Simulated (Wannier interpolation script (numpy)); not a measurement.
# Spin Hall conductivity of Re by two programs

Re (space group Fm3̄m, No. 225); a = 3.950 Å. The same cell went through two programs with PBEsol and spin–orbit coupling: the unnamed code with PAW potentials and a cutoff of 420 eV, Quantum ESPRESSO with norm-conserving potentials and 830 eV (self-consistent meshes 9 × 9 × 9 and 6 × 6 × 6). Both sets of Wannier functions (6 × 6 × 6 k-points) were summed by one script, so the plot compares the states and their Wannier functions, not the sum. The component σ^z_xy gives the flow along x of spin along z when the field points along y; the unit is (ħ/e) S/cm, and numbers given in ħ/2e are twice as large.

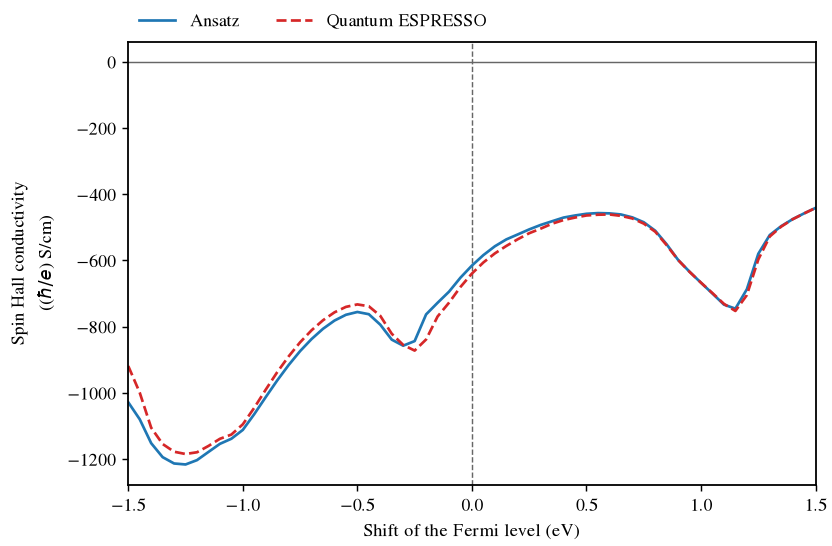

At the Fermi level the spin Hall conductivity σ^z_xy is −616 with the unnamed code and −640 (ħ/e) S/cm with Quantum ESPRESSO. Over the range shown the curves lie at most 110 (ħ/e) S/cm apart, at −1.50 eV, or 9 % of the largest value. The sum holds the intrinsic contribution only, without scattering. This is not the usual form of Re, which has the space group P6₃/mmc.

Values given without a source come from calculations.

Measured cost of this study's runs, whether or not they are used above (PBEsol, spin-orbit, Re, 1 atom, k-mesh 6×6×6), on shared hosts:

| program | run | cutoff | hardware | wall time |
| --- | --- | --- | --- | --- |
| Wannier interpolation script | sums over meshes up to 138×138×138 | 420 eV | 2 threads of Arm Neoverse V2 | 48 s |
| Quantum ESPRESSO's pw.x | SCF | 829.9 eV | 2 MPI ranks of Arm Neoverse V2 | 8 s |
| Quantum ESPRESSO's pw.x | states at fixed density | 829.9 eV | 2 MPI ranks of Arm Neoverse V2 | 95 s |
| Wannier interpolation script | sums over meshes up to 138×138×138 | 829.9 eV | 2 threads of Arm Neoverse V2 | 47 s |

Each time is that of one step. Some steps read the files of earlier runs, which need not all be listed here.
